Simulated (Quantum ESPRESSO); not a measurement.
# Infrared spectrum of HfS₂ from first principles

HfS₂ in the trigonal space group P3̄m1, a = 3.549 Å and c = 5.675 Å. The modes were computed with LDA in Quantum ESPRESSO, at the computed lattice constants. Each line is drawn with a width of 8 cm⁻¹, chosen for the plot; the lines are those of transverse modes, and the longitudinal ones of polar modes lie higher.

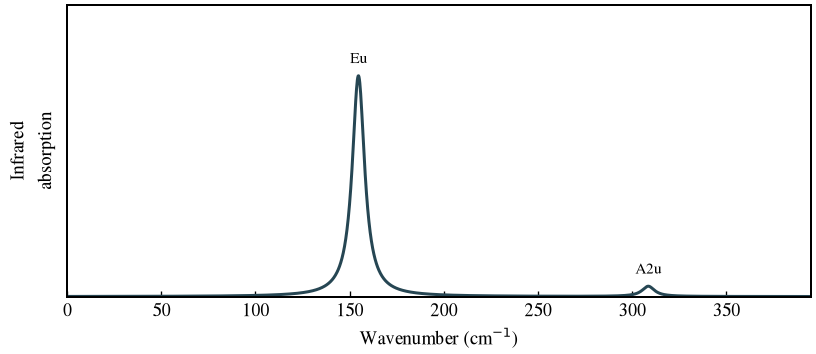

## Exercises

1. At which wavenumber is the strongest infrared line?
2. How many lines does the infrared spectrum show, counting those above 3 % of the strongest?

## Answers

1. 154.7 cm⁻¹.
2. Two, although there are 6 optical modes at the zone centre.

| frequency (cm⁻¹) | modes | symmetry | infrared (strongest = 100) |
| --- | --- | --- | --- |
| 154.7 | 2 | Eu | 100 |
| 265.0 | 2 | Eg | 0 |
| 308.6 | 1 | A2u | 4.6 |
| 334.8 | 1 | A1g | 0 |

Wall times in the study that this comes from, which may hold more runs than are used here (LDA, HfS2, 3 atoms, k-mesh 9×9×4, cutoff 58 Ry), on shared hosts:

| program | run | hardware | wall time |
| --- | --- | --- | --- |
| Quantum ESPRESSO's pw.x | SCF | 4 MPI ranks of AMD EPYC (Zen 3) | 29 s |
| Quantum ESPRESSO's ph.x | phonons by linear response | 4 MPI ranks of AMD EPYC (Zen 3) | 9.7 min |
| Quantum ESPRESSO's dynmat.x | zone-centre modes, IR and Raman | 1 thread of AMD EPYC (Zen 3) | 0.79 s |

Each time is that of one step. Some steps read the files of earlier runs, which need not all be listed here.

[This study's Quantum ESPRESSO runs used version 7.5.]
